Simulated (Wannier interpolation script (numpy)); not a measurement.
# Pt under strain: spin Hall conductivity

Pt in the cubic space group Im3̄m, with a = 3.168 Å. PBE with spin–orbit coupling in the unnamed code, Wannier interpolation from 6 × 6 × 6 to 114 × 114 × 114 k-points, with Fermi occupations at 100 K. Here σ^z_xy means spin along z carried along x by a field along y, in units of (ħ/e) S/cm; papers that use ħ/2e print twice the number. The other runs scale all edges of this cell.

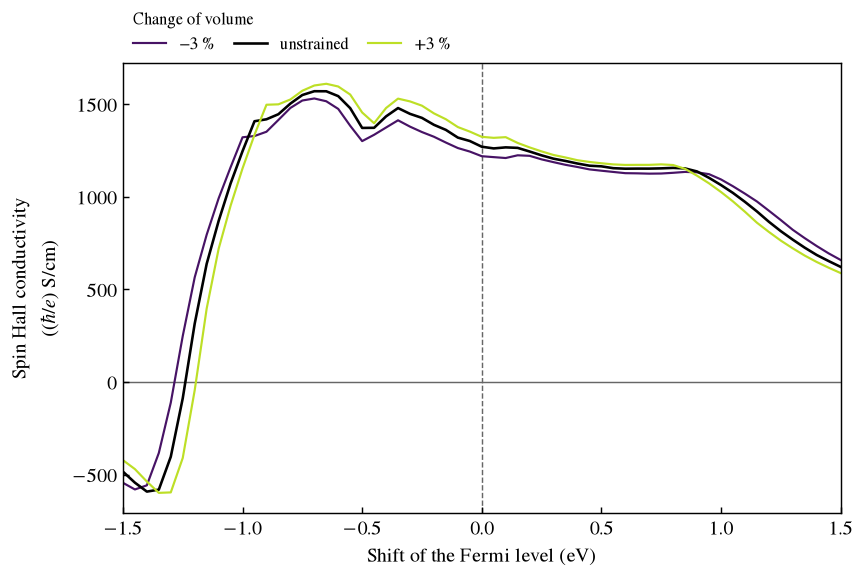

| change of volume | cell volume (Å³) | spin Hall conductivity σ^z_xy at the Fermi level ((ħ/e) S/cm) |
| --- | --- | --- |
| −3 % | 15.43 | 1220 |
| unstrained | 15.90 | 1270 |
| +3 % | 16.38 | 1320 |

At the Fermi level the spin Hall conductivity σ^z_xy stays within 1220 to 1320 (ħ/e) S/cm over the series. Each curve has its own Fermi level as zero. Only the intrinsic part is computed, which comes from the bands of the perfect crystal; scattering at impurities adds to it in experiment. Pt normally takes another structure (Fm3̄m).

The underlying crystal structure is not the ambient form of Pt, or its cell was measured under non-ambient conditions.

Run times and hardware (Wannier interpolation script, sums over meshes up to 114×114×114, PBE, spin-orbit, Pt, 1 atom, k-mesh 6×6×6, cutoff 420 eV): 3 runs, 34 to 36 s each, on 2 threads of Arm Neoverse V2, shared host.

Each time is that of one step. Some steps read the files of earlier runs, which need not all be listed here.
